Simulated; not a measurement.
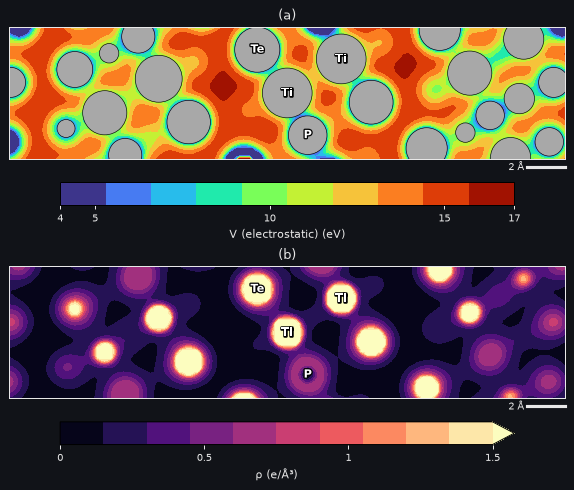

Ti2Te2P. (a) electrostatic potential (local pseudopotential plus Hartree) felt by an electron; (b) valence pseudo-density on the (111) plane of the conventional cell. Grey discs cover the atomic cores in the potential map.

Space group R-3m; a structure from a database of computed crystals, not necessarily the ambient phase; computed without spin polarisation.

Computed with DFT PBEsol, scalar-relativistic, plane waves, PAW.

In a PAW calculation such maps are meaningful between the atoms, not at the nuclei.

### What do the fields say about this system?

- The plane passes through Ti, Te and P nuclei.
- Atoms just off the plane (Ti, 0.4 Å away, Te, 0.3 Å away and P, 0.5 Å away) can leave unmarked features too.
- Ti–P (2.45 Å): the density is about 0.41 e/Å³ at the midpoint.
- Ti–Te (2.75 Å): ρ is about 0.36 e/Å³ halfway.
- Between the atoms the lowest density in this plane is 0.02 e/Å³.
- Outside the cores the potential energy rises away from the atoms and is highest about 2.4 Å from the nearest atoms; its zero is arbitrary.

The PBEsol cell relaxation behind this (5 atoms in its input) took 3.1 min (wall time) on 2 threads of virtual AMD Turin (Zen 5), with a peak memory of 0.9 GiB. The command was `dft run input.yaml --threads 2 --pin off --max-ram 5120MiB --backend cpu --events-out ev --progress --plain --runs-dir out`. The host was shared with other jobs. The program was a development build.
